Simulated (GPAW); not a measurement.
**Energy mapping worked by hand: GdBr monolayer**

Can a spin model with one coupling foretell the energy of a further order of GdBr monolayer?

Method: PBE with U = 6 eV on Gd f; plane waves with GPAW's PAW setups, scalar-relativistic, in GPAW 26.7.0.

## Step 1: Set-up

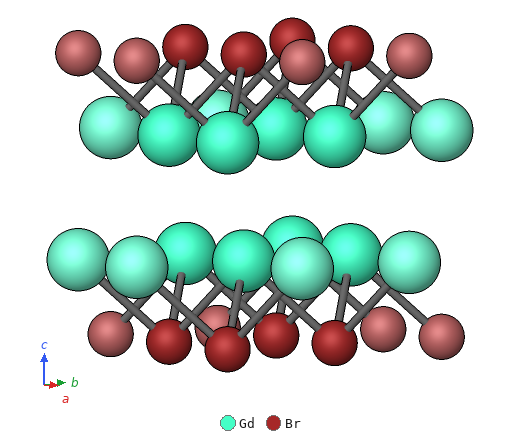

Start, viewed from the side, with the c axis up; gadolinium teal, bromine red. 2×2×1 cells are drawn. Some periodic images of atoms are drawn too.

The cell holds 4 atoms: 2 Gd and 2 Br. Its edges and angles: a = 3.864 Å, b = 3.864 Å, c = 21.686 Å, α = 90.0°, β = 90.0°, γ = 120.0°. It derives from GdBr. one layer cut from the bulk crystal, unrelaxed, 15 A of vacuum. Vacuum lies along c.

As a file:

```
Gd Br
1.0
     3.86421    0.00000    0.00000
    -1.93210    3.34650    0.00000
     0.00000    0.00000   21.68598
Gd Br
2 2
Direct
  0.33333 0.66667 0.43469
  0.66667 0.33333 0.56530
  0.66667 0.33333 0.34585
  0.33333 0.66667 0.65415
```

## Step 2: The parallel order

All energies count from this run. A Hubbard U of customary size acts on the open shell; it was not fitted to this crystal.

order1.py

```python
import json
import numpy as np
from ase import Atoms
from ase.parallel import paropen, parprint
from gpaw import GPAW

atoms = Atoms(['Gd', 'Gd', 'Br', 'Br'],
    cell=[[3.864206, 0.0, 0.0],
         [-1.932103, 3.3465, 0.0],
         [0.0, 0.0, 21.685979]],
    scaled_positions=[[0.333333, 0.666667, 0.434695],
         [0.666667, 0.333333, 0.565305],
         [0.666667, 0.333333, 0.345846],
         [0.333333, 0.666667, 0.654154]],
    pbc=True,
    magmoms=[7.0, 7.0, 0.0, 0.0])
atoms.calc = GPAW(mode={'name': 'pw', 'ecut': 700},
    xc='PBE',
    kpts={'size': (6, 6, 1), 'gamma': True},
    occupations={'name': 'fermi-dirac', 'width': 0.05},
    convergence={'density': 1e-05, 'energy': 1e-05},
    maxiter=200,
    setups={'Gd': ':f,6.0'},
    symmetry={'tolerance': 1e-4},
    txt='order1.txt')
e = atoms.get_potential_energy(force_consistent=True)
res = {'free_energy': e, 'energy_sigma0': atoms.get_potential_energy(), 'fermi_energy': atoms.calc.get_fermi_level()}
res['moments'] = atoms.get_magnetic_moments().tolist()
res['total'] = atoms.get_magnetic_moment()
parprint('site moments (muB):', np.round(res['moments'], 3))
parprint(f"total moment: {res['total']:.3f} muB")
parprint(f'free energy: {e:.6f} eV')
atoms.calc.write('order1.gpw')
n = atoms.calc.get_pseudo_density()
up, down = (atoms.calc.get_pseudo_density(spin=i) for i in (0, 1))
np.savez('grids.npz', density=n, spin=up - down)
with paropen('results.json', 'w') as f:
    json.dump(res, f)
```

Launch:

```
OMP_NUM_THREADS=1 mpirun -n 2 gpaw python order1.py > order1.log
```

Numbers of over 12 decimals in the logs are rounded to 6 here.

What it wrote:

```text
site moments (muB): [ 7.174e+00  7.174e+00 -7.000e-03 -7.000e-03]
total moment: 15.875 muB
free energy: -35.460527 eV

--- order1.txt ---
Input parameters:
  mode=PW(ecut=700),
  convergence={'density': 1e-05, 'energy': 1e-05},
  kpts=MonkhorstPack(size=(6, 6, 1), gamma=True),
  maxiter=200,
  occupations=Occupations(name='fermi-dirac', width=0.05),
  setups={'Gd': ':f,6.0'},
  symmetry=Symmetry(tolerance=0.0001),
[...]
|         20 |        -7.756 |     1.000 |         2.761 |     0.000 |
[...]
|         30 |        -1.708 |     1.000 |         3.656 |     0.000 |
|         31 |        -0.427 |     1.000 |         3.656 |     0.000 |
|         32 |         1.394 |     0.000 |         3.684 |     0.000 |
|        ... |               |           |               |           |
|         42 |         3.839 |     0.000 |         4.966 |     0.000 |

No gap
No difference between direct/indirect transitions

[key lines of the parts left out:]
Free energy:     -35.460527
Converged in 14 steps
dipole moment: (-0.000001, -0.000002, -0.000013)  # |e|*Ang
Fermi level: 0.732
```

Wall time 93 s (2 MPI ranks of Intel Xeon Platinum 8559C (Emerald Rapids), shared host); peak memory 0.94 GiB.

Spin moment in the augmentation sphere by atom:

```tsv
atom	spin moment in the augmentation sphere (μB)
Gd1	7.17
Gd2	7.17
Br3	-0.01
Br4	-0.01
```

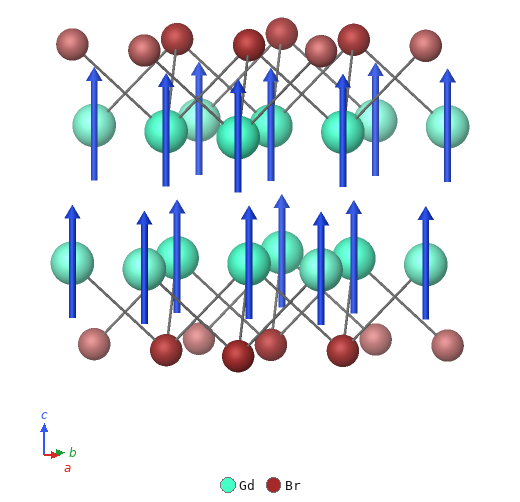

Spin moment in the augmentation sphere as arrows, the longest 7.17 μB. Up and down stand for the sign. Arrows give size and sign along the axis of quantisation, drawn up and down the page. 2×2×1 cells are drawn. Some periodic images of atoms are drawn too.

This step gave:

```yaml
magnetization: 15.88 μB
final_state: ferromagnetic
```

After 14 cycles the largest moment stands at 7.17 μB.

## Step 3: The orders used for the fit

The other orders were run with the same settings, on meshes that hold the same points. Free energies (smearing 0.05 eV, its entropy term included) are divided by the number of Gd atoms; q is in fractions of the reciprocal vectors of the first run's cell.

```tsv
order	atoms	mesh	free energy (eV)	eV per Gd	largest moment (μB)
F ++	4	6×6×1	-35.4605	-17.7303	7.17
AF +-	4	6×6×1	-35.3072	-17.6536	7.14
```

## Step 4: Counting neighbours

With E = −Σ J e_i·e_j over ordered pairs of unit vectors, turning a neighbour from parallel to opposed costs 2J a Gd atom. So an order lies 2 Σ n J over the parallel one, n being the opposed neighbours in each shell.

```tsv
shell	distance (Å)	neighbours	opposed in AF +-	opposed in AF q=(0,1/2,0) +-+-
J1	3.61	3	3	1
J2	3.86	6	0	4
```

Only J1 is kept.

## Step 5: Solving

```
2 × 3 × J1 = +76.66 meV    (AF +-)
J1 = +12.78 meV
```

## Step 6: The test

The couplings now give the orders that were left out:

```
2 × 1 × (+12.78) = +25.56 meV    (AF q=(0,1/2,0) +-+-)
```

The runs themselves:

```tsv
order	atoms	mesh	free energy (eV)	eV per Gd	largest moment (μB)	over the parallel order (meV)	foretold (meV)
AF q=(0,1/2,0) +-+-	8	6×3×1	-70.6110	-17.6528	7.12	+77.51	+25.56
```

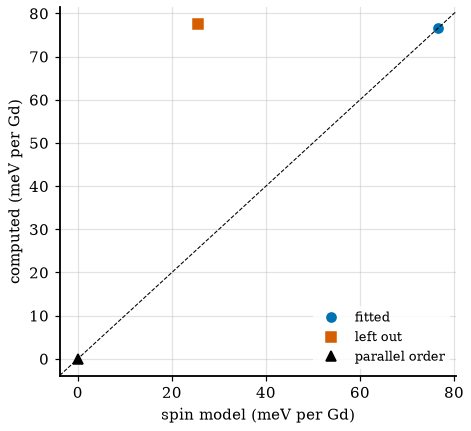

Computed energies of the orders against the model; the dashed line marks agreement.

## Step 7: One more shell

The miss asks for the next shell, which takes one more order into the fit and leaves none for a test.

```
2 × 3 × J1 = +76.66 meV    (AF +-)
2 × 1 × J1 + 2 × 4 × J2 = +77.51 meV    (AF q=(0,1/2,0) +-+-)
J1 = +12.78 meV
J2 = +6.49 meV
```

## Step 8: Outcome

```yaml
j1_gd_gd_at_3p61_a: 12.8 meV
largest_miss_on_the_orders_left_out: 52 meV
j1_with_2_shells: 12.8 meV
j2_with_2_shells: 6.49 meV
```

In words: The model misses the order left out by 52 meV, 67 % of the span of the orders, so it fails: these couplings alone don't describe the crystal. With the next shell added the couplings are J1 = +12.78 and J2 = +6.49 meV, untested. The first dropped shell that the test feels is J2 at 3.86 Å. The site moments spread by 0.76 % over the orders. In a metal couplings reach far, and the mesh was not tested. The couplings are effective ones: further shells with opposed neighbours are folded into them or show in the miss. No mean-field temperature is given: it needs a model that holds, an unfrustrated order and couplings in all three dimensions. 1 further start of the session is not used here: unfinished, off the typed pattern, on another mesh, or unable to test the next shell. The f shell is half filled, so the spin-only picture is fair.

[Logs and program files are shortened in this print: banners, set-up blocks, solver, clock and traceback lines can be left out without a mark of their own.]

[Logs are printed without paths, hosts, clocks, repeated set-up lines and the standing remarks that a program may print on its own settings, such as how far it seeks lower states.]

[Hosts, paths, dates, database ids (printed as entryN), source tags and the programs' standing remarks are cut or masked in the printed files.]

[Where a cell is said to come from a database of computed structures, the database is the Materials Project.]
